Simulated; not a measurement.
## MoS2 (model structure): what the settings do to the optical spectrum

Aim: to see which settings the spectrum of MoS2 (model structure) depends on, and what each costs. The cell was made here by substitution or stacking, whether or not such a phase is known.

Method: DFT, PBE, plane-wave PAW, default files, scalar-relativistic, independent-particle optical response without local fields.

In doubt: masses and optical values from hybrid runs of this build are listed as unsure, which bears on optical spectra.

## (1) Starting point

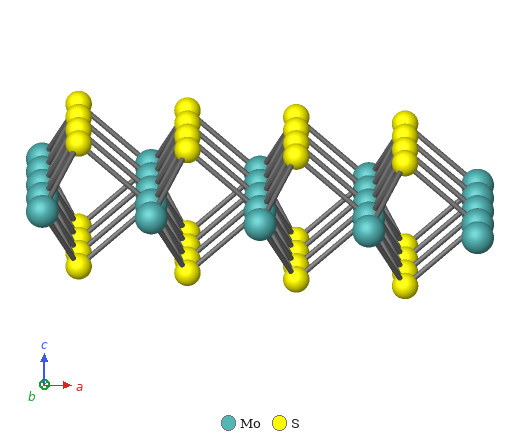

The cell as given, nearly edge on (molybdenum teal, sulfur yellow). 4×4×1 cells are drawn. Bonds to atoms that aren't drawn are left out. Some periodic images of atoms are drawn too.

The cell holds 3 atoms: 1 Mo and 2 S. Its edges and angles: a = 3.118 Å, b = 3.118 Å, c = 29.929 Å, α = 90.0°, β = 90.0°, γ = 120.0°. All W replaced by Mo in a single layer of WS2. Vacuum lies along c. The height across the vacuum is the one that the program set for its solve, not the one typed.

## (2) Relaxation

The structure was built or cut out here, so it is relaxed before any spectrum is computed.

This step: DFT, PBE, plane-wave PAW, default files, scalar-relativistic, relaxation.

Input file input.yaml:

```yaml
crystal:
  lattice:
    - [3.11845161, 0.0, 0.0]
    - [-1.55922581, 2.70065831, 0.0]
    - [0.0, 0.0, 19.125]
  atoms:
    - { symbol: Mo, position: [0.0, 0.0, 0.5] }
    - { symbol: S, position: [0.33333333, 0.66666667, 0.41988193] }
    - { symbol: S, position: [0.33333333, 0.66666667, 0.58011807] }
  periodic: [true, true, false]
kpoints:
  mp_grid: { grid: [10, 10, 1] }
scf:
  occupations: { method: fermi_dirac, width: 0.05 }
hamiltonian:
  xc: pbe
  pseudopotentials: { kind: paw }
output:
  forces: true
  stress: true
relax:
  f_tol: 0.02
  max_steps: 50
  cell: {}
```

The run is started by

```sh
dft run input.yaml --threads 4 --pin off --max-ram 8192MiB --backend cpu --events-out ev --progress --plain --runs-dir out
```

Numbers of over 12 decimals in the logs are rounded to 6 here.

The program printed:

```text
[...]
F+E_penalty+E_count = -6762.81605554 eV   max|allowed force component| = 2.037e-3 eV/Å   (the final SCF, on the basis selected at the relaxed cell)
  cell:  # Å, volume = 262.8787 Å³
    - [3.184682, 2.9480604809676896e-9, 0]
    - [-1.592341, 2.758015, 0]
    - [0, 0, 29.929032]
  atoms:
    - { symbol: Mo, position: [3.7007434429898743e-17, 4.523130833406372e-17, 0.319506] }
    - { symbol: S, position: [0.333333, 0.666667, 0.267297] }
    - { symbol: S, position: [0.333333, 0.666667, 0.371715] }
[key lines of the parts left out:]
SCF converged after 6 iterations
Free energy (F): -6762.816056 eV
Fermi energy:    -5.065411 eV
P = ½ c Tr σ = 0.0036 N/m
```

It took 8.4 s on 4 threads of Arm Neoverse V1, shared host; peak memory 0.49 GiB.

With the open boundary the program solves in a cell lengthened to 29.9 Å along the normal; volumes below are of that cell.

Step by step:

```csv
step,energy less that of the first step (eV),largest force component (eV/Å),volume (Å³)
1,0.0000,1.0742,252.06
2,-0.0955,0.0869,262.36
3,-0.0957,0.0380,263.58
4,-0.0960,0.0021,262.88
5*,-0.0963,0.0020,262.88
```

Relaxation steps marked * repeat the geometry before them on a plane-wave basis chosen anew for their cell, so energy and pressure can jump there.

The run keeps the 12 symmetry operations that it works with, so distortions that break them were not tested.

```csv
cell as run,before,after,change
a (Å),3.118,3.185,+2.1 %
b (Å),3.118,3.185,+2.1 %
```

The atoms that moved most (Å, along periodic axes as changes of fractional coordinates times the final cell, across vacuum about the mean position):

```csv
atom,dx,dy,dz,length
S2,0.000,0.000,-0.030,0.030
S3,0.000,0.000,0.030,0.030
```

Final coordinates:

```xyz
3
Lattice="3.1847 0.0000 0.0000 -1.5923 2.7580 0.0000 0.0000 0.0000 29.9290" Properties=species:S:1:pos:R:3
Mo    0.0000    0.0000    9.5625
S     0.0000    1.8387    7.9999
S     0.0000    1.8387   11.1251
```

The relaxation ends with a largest force component of 0.0020 eV/Å.

## (3) Spectrum

With the density converged, the vertical transitions are summed over the zone.

This step: DFT, PBE, plane-wave PAW, default files, scalar-relativistic, independent-particle optical response without local fields.

Input file input.yaml:

```yaml
crystal:
  lattice:
    - [3.1846816008, 2.9e-09, 0.0]
    - [-1.5923408029, 2.7580151678, 0.0]
    - [0.0, 0.0, 18.13]
  atoms:
    - { symbol: Mo, position: [0.0, 0.0, 0.5] }
    - { symbol: S, position: [0.3333333333, 0.6666666667, 0.4138133709] }
    - { symbol: S, position: [0.3333333333, 0.6666666667, 0.5861866291] }
kpoints:
  mp_grid: { grid: [10, 10, 1] }
scf:
  occupations: { method: fixed }
hamiltonian:
  xc: pbe
  pseudopotentials: { kind: paw }
output:
  optics:
    e_range: [0, 20]
    de: 0.05
    sigma: 0.1
    nscf_kmesh: { grid: [18, 18, 1] }
    bands: { spectra_wanted_up_to: 20 }
```

The program printed:

```text
[...]
Crystal: 3 atoms, lattice volume = 159.243 Å³
Basis set: ecut = 420 eV, 3121 PW (Γ)
Bands: 17, of which v1, the nominal top of the filled ones, is band 13 counted from 1 (12 counted from 0)
[...]
k-points: 14 of 100 (time reversal used)
[...]
SCF 1 converged in 9 iterations: F = -6762.816222 eV  dr2 = 3.83e-12
[...]
SCF converged after 9 iterations
Free energy (F): -6762.816222 eV
[...]
Fermi energy:    -0.496572 eV
[...]
(head of the table of spectra)
# eps_inf(xx yy zz) = 6.083850 6.083850 3.509790
# eps_inf_bands = all
# eps_inf_summed_bands(xx yy zz) = 6.071557 6.071557 3.498712
# eps_inf_completed(xx yy zz) = 6.083850 6.083850 3.509790
# k_sum = mesh_cells
# eps2_relative_error = 0.0007
# eps_inf_relative_error = 0.0038
# f_sum_n_eff(xx yy zz) = 20.547076 20.547076 20.711416 of n_electrons = 26.000000
# f_sum_n_eff_momentum_only(xx yy zz) = 22.069872 22.069872 22.143360
# n_bands = 67
# n_bands_set_by = photon_energy
# valid_up_to_ev = 27.024759
# evaluated_top_ev = 90.800000
# all_electron_strengths = true
# band_completion = completed
# lanczos_steps = 7
# wanted_up_to_ev = 20.000000
# change_inside_cells = 0.0011 (estimated)
```

Elapsed: 31 s, on 4 threads; peak memory 1 GiB; 2 min of CPU time.

Read-outs, printed or worked out from the files:

- static polarisability along x: 7.335 Å
- onset (0.5 % absorbance, or the direct gap if higher): 1.675 eV
- strongest absorbance peak: 2.850 eV
- peak absorbance: 29.42 %
- least direct gap on the mesh: 1.675 eV
- bands summed: 67
- spectra valid up to: 27.02 eV
- program's estimate of the k-sum error in Im epsilon: 0.07 %
- electrons in the f-sum: 20.55

The absorbance of the free sheet, E ∥ x or y has structure finer than the step of the table below, so its rows give means over 1 eV, whole bins alone (the curve runs from 0 to 20 eV). Peaks (eV: height): 2.9: 29.4, 4.3: 18.8, 6.2: 16.3, 7.7: 9.86, 10.8: 18.6, 12.2: 14.5.

The absorbance of the free sheet, E ∥ x or y by photon energy; means over each step:

```csv
photon energy (eV),"absorbance of the free sheet, E ∥ x or y (%)"
1,8.7e-4
2,4.25
3,18.2
4,16.1
5,14.6
6,14.0
7,8.87
8,5.70
9,7.54
10,12.4
11,15.7
12,12.2
13,10.2
14,8.88
15,7.38
16,5.63
17,3.84
18,3.21
19,2.00
```

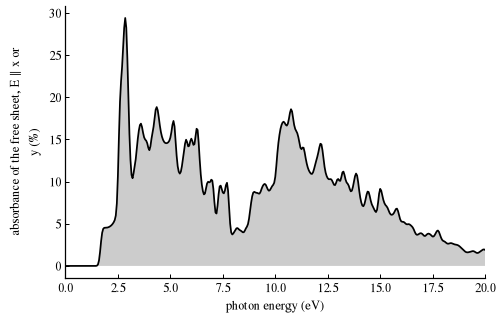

Absorbance of the free sheet, E ∥ x or y against photon energy.

## (4) PBE on a coarse mesh, 8×8×1

A hybrid is affordable only on a coarse mesh and without interpolation, so the base functional is run as a yardstick in that way too.

input.yaml, the sections that differ from step 3:

```yaml
kpoints:
  mp_grid: { grid: [6, 6, 1] }
scf:
  occupations: { method: fixed }
  n_extra_bands: 16
output:
  optics:
    e_range: [0, 20]
    de: 0.05
    sigma: 0.15
    nscf_kmesh: { grid: [8, 8, 1] }
    kdotp_interpolation: "off"
    bands: scf
# crystal, hamiltonian: as in step 3
```

The program printed:

```text
[...]
Crystal: 3 atoms, lattice volume = 159.243 Å³
Basis set: ecut = 420 eV, 3121 PW (Γ)
Bands: 29, of which v1, the nominal top of the filled ones, is band 13 counted from 1 (12 counted from 0)
[...]
k-points: 7 of 36 (time reversal used)
[...]
SCF 1 converged in 10 iterations: F = -6762.814877 eV  dr2 = 4.29e-13
[...]
SCF converged after 10 iterations
Free energy (F): -6762.814877 eV
[...]
Fermi energy:    -0.496339 eV
[...]
(head of the table of spectra)
# eps_inf(xx yy zz) = 6.036047 6.036047 3.445563
# eps_inf_bands = summed_by_request
# eps_inf_summed_bands(xx yy zz) = 6.036047 6.036047 3.445563
# k_sum = mesh_points (output.optics.kdotp_interpolation: off)
# eps_inf_relative_error = 0.0285
# f_sum_n_eff(xx yy zz) = 17.811382 17.811382 18.087760 of n_electrons = 26.000000
# f_sum_n_eff_momentum_only(xx yy zz) = 18.708826 18.708826 18.978077
# n_bands = 29
# valid_up_to_ev = 12.121026
# loss_band_truncation_warned_of = loss_summed_bands_xx loss_summed_bands_yy loss_summed_bands_zz
# evaluated_top_ev = 75.000000
# all_electron_strengths = true
```

Wall time 2.8 s (4 threads); peak memory 0.39 GiB.

This step gave:

- static polarisability along x: 7.266 Å
- least direct gap on the mesh: 1.982 eV
- bands summed: 29
- spectra valid up to: 12.12 eV
- electrons in the f-sum: 17.81

The sum runs over mesh points 0.28 Å⁻¹ apart with no interpolation, so peaks are partly noise of the mesh and static values carry its error.

The runs together. Absorbance of the free sheet against photon energy; read off at these points:

```csv
photon energy (eV),base run (%),"PBE on a coarse mesh, 8×8×1 (%)"
1.0,0,0
2.0,4.55,11.8
2.8,28.2,27.7
3.0,20.0,20.3
3.6,16.9,11.8
4.0,13.7,10.5
4.2,16.5,25.1
4.4,18.5,20.6
5.0,15.2,10.9
5.2,16.6,17.0
6.0,15.1,12.9
7.0,10.1,9.19
8.0,3.85,4.88
9.0,8.79,7.86
10.0,10.6,6.24
10.8,18.3,14.8
11.0,16.0,15.8
12.0,12.9,14.6
13.0,10.3,-
14.0,8.95,-
15.0,9.14,-
16.0,5.30,-
17.0,3.81,-
18.0,2.97,-
19.0,1.80,-
20.0,1.90,-
```

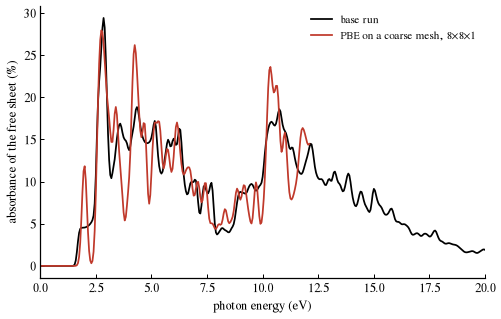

Absorbance of the free sheet against photon energy.

The static polarisability goes from 7.33 to 7.27 Å and the least direct gap goes from 1.68 to 1.98 eV, in 9.2 % of the base run's time. The lines are 0.15 eV wide here and 0.1 eV there, which moves peaks by itself.

## (5) Hybrid HSE06

With a share of exact exchange the empty bands move up; the electron-hole attraction is still left out at this level.

This step: DFT, HSE06, plane-wave PAW, default files, scalar-relativistic, independent-particle optical response without local fields.

Changes to input.yaml since step 4:

```diff
@@ -15,3 +15,3 @@
 hamiltonian:
-  xc: pbe
+  xc: hse06
   pseudopotentials: { kind: paw }
@@ -22,4 +22,3 @@
     sigma: 0.15
-    nscf_kmesh: { grid: [8, 8, 1] }
-    kdotp_interpolation: "off"
+    nscf_kmesh: { grid: [9, 9, 1] }
     bands: scf
```

The program printed:

```text
[...]
Crystal: 3 atoms, lattice volume = 159.243 Å³
Basis set: ecut = 420 eV, 3121 PW (Γ)
Bands: 29, of which v1, the nominal top of the filled ones, is band 13 counted from 1 (12 counted from 0)
[...]
k-points: 7 of 36 (time reversal used)
[...]
SCF 3 converged in 7 iterations: F = -6765.808781 eV  dr2 = 6.79e-12
[...]
SCF 4 converged in 4 iterations: F = -6765.808781 eV  dr2 = 2.75e-12
[...]
Free energy (F): -6765.808781 eV
[...]
Fermi energy:    -0.924709 eV
[...]
(head of the table of spectra)
# eps_inf(xx yy zz) = 4.873741 4.873741 3.004201
# eps_inf_bands = summed_by_request
# eps_inf_summed_bands(xx yy zz) = 4.873741 4.873741 3.004201
# k_sum = mesh_points (a hybrid's exchange is known at the k-points alone)
# f_sum_n_eff(xx yy zz) = 19.989220 19.989220 20.198560 of n_electrons = 26.000000
# f_sum_n_eff_momentum_only(xx yy zz) = 16.338828 16.338828 16.582967
# n_bands = 29
# valid_up_to_ev = 10.243738
[...]
# evaluated_top_ev = 79.800000
# all_electron_strengths = true
```

The job ended after 5.2 min (4 threads; peak memory 1.6 GiB; 20 min of CPU time).

Numbers from this step:

```
static polarisability along x : 5.589 Å
least direct gap on the mesh  : 2.134 eV
spectra valid up to           : 10.24 eV
electrons in the f-sum        : 19.99
```

The sum runs over mesh points 0.25 Å⁻¹ apart with no interpolation, so peaks are partly noise of the mesh and static values carry its error.

The runs together. Table of absorbance of the free sheet by photon energy; read off at these points:

```csv
photon energy (eV),yardstick (%),hybrid HSE06 (%)
1.0,0,0
2.0,11.8,2.51
2.8,27.7,8.27
3.0,20.3,11.9
3.4,18.9,21.1
3.6,11.8,29.4
4.0,10.5,12.9
4.2,25.1,11.4
5.0,10.9,21.7
5.3,17.2,20.6
6.0,12.9,15.0
6.2,16.4,25.3
7.0,9.19,18.7
8.0,4.88,6.56
9.0,7.86,7.52
10.0,6.24,5.19
10.4,22.7,-
11.0,15.8,-
12.0,14.6,-
```

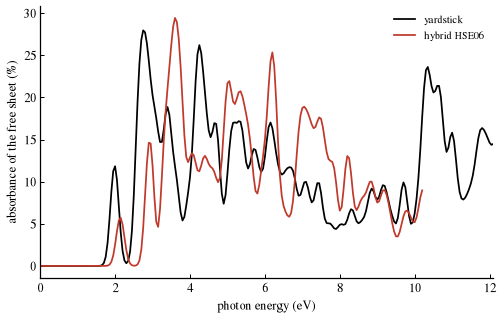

Absorbance of the free sheet, plotted against photon energy.

Against “PBE on a coarse mesh, 8×8×1”: The static polarisability goes from 7.27 to 5.59 Å and the least direct gap goes from 1.98 to 2.13 eV, at 109 times that run's time.

## (6) Line width, 0.2 eV

Only the lines' width or shape changes, not the transitions.

This step: DFT, PBE, plane-wave PAW, default files, scalar-relativistic, independent-particle optical response without local fields.

Changes to input.yaml since step 5:

```diff
@@ -10,8 +10,7 @@
 kpoints:
-  mp_grid: { grid: [6, 6, 1] }
+  mp_grid: { grid: [10, 10, 1] }
 scf:
   occupations: { method: fixed }
-  n_extra_bands: 16
 hamiltonian:
-  xc: hse06
+  xc: pbe
   pseudopotentials: { kind: paw }
@@ -21,4 +20,4 @@
     de: 0.05
-    sigma: 0.15
-    nscf_kmesh: { grid: [9, 9, 1] }
-    bands: scf
+    sigma: 0.2
+    nscf_kmesh: { grid: [18, 18, 1] }
+    bands: { spectra_wanted_up_to: 20 }
```

The program printed:

```text
[...]
Crystal: 3 atoms, lattice volume = 159.243 Å³
Basis set: ecut = 420 eV, 3121 PW (Γ)
Bands: 17, of which v1, the nominal top of the filled ones, is band 13 counted from 1 (12 counted from 0)
[...]
k-points: 14 of 100 (time reversal used)
[...]
SCF 1 converged in 9 iterations: F = -6762.816222 eV  dr2 = 3.83e-12
[...]
SCF converged after 9 iterations
Free energy (F): -6762.816222 eV
[...]
Fermi energy:    -0.496572 eV
[...]
(head of the table of spectra)
# eps_inf(xx yy zz) = 6.091703 6.091703 3.510882
# eps_inf_bands = all
# eps_inf_summed_bands(xx yy zz) = 6.079665 6.079665 3.500066
# eps_inf_completed(xx yy zz) = 6.091703 6.091703 3.510882
# k_sum = mesh_cells
# eps2_relative_error = 0.0094
# eps_inf_relative_error = 0.0038
# f_sum_n_eff(xx yy zz) = 20.582046 20.582046 20.745370 of n_electrons = 26.000000
# f_sum_n_eff_momentum_only(xx yy zz) = 22.099779 22.099779 22.170111
# n_bands = 68
# n_bands_set_by = photon_energy
# valid_up_to_ev = 26.798018
# evaluated_top_ev = 91.650000
# all_electron_strengths = true
# band_completion = completed
# lanczos_steps = 7
# wanted_up_to_ev = 20.000000
# change_inside_cells = 0.0010 (estimated)
```

Elapsed: 27 s, on 4 threads; peak memory 0.93 GiB; 1.8 min of CPU time.

Read-outs, printed or worked out from the files:

| Property | Result |
| --- | --- |
| static polarisability along x | 7.346 Å |
| strongest absorbance peak | 2.831 eV |
| peak absorbance | 25.58 % |
| least direct gap on the mesh | 1.675 eV |
| bands summed | 68 |
| spectra valid up to | 26.80 eV |
| program's estimate of the k-sum error in Im epsilon | 0.94 % |
| electrons in the f-sum | 20.58 |

The absorbance of the free sheet has structure finer than the step of the table below, so its rows give means over 1 eV, whole bins alone (the curve runs from 0 to 20 eV). Peaks (eV: height): base run 2.9: 29.4, 4.3: 18.8, 6.2: 16.3, 7.7: 9.86, 10.8: 18.6, 12.2: 14.5; line width, 0.2 eV 2.9: 25.5, 4.3: 17.6, 10.8: 17.6.

The runs together. The absorbance of the free sheet by photon energy; means over each step:

```csv
photon energy (eV),base run (%),"line width, 0.2 eV (%)"
1,8.7e-4,0.0340
2,4.25,4.67
3,18.2,18.3
4,16.1,15.9
5,14.6,14.7
6,14.0,13.9
7,8.87,9.03
8,5.70,5.75
9,7.54,7.54
10,12.4,12.4
11,15.7,15.7
12,12.2,12.2
13,10.2,10.2
14,8.88,8.87
15,7.38,7.43
16,5.63,5.62
17,3.84,3.86
18,3.21,3.20
19,2.00,2.00
```

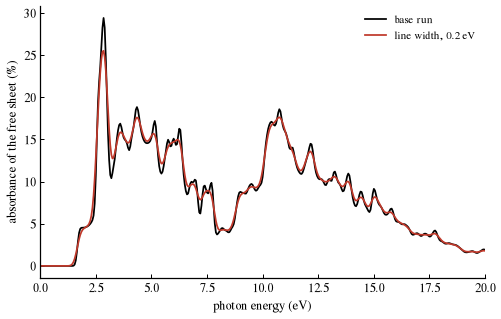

Absorbance of the free sheet against photon energy.

The static polarisability hardly moves (7.335 to 7.346 Å), the least direct gap stays at 1.68 eV, the onset stays at 1.68 eV and the strongest peak goes from 2.85 to 2.83 eV, at about the same cost.

(Part 1 of 2 ends here.)

[Logs are printed without paths, hosts, clocks, repeated set-up lines and the standing remarks that a program may print on its own settings, such as how far it seeks lower states.]

[Hosts, paths, dates, database ids (printed as entryN), source tags and the programs' standing remarks are cut or masked in the printed files.]
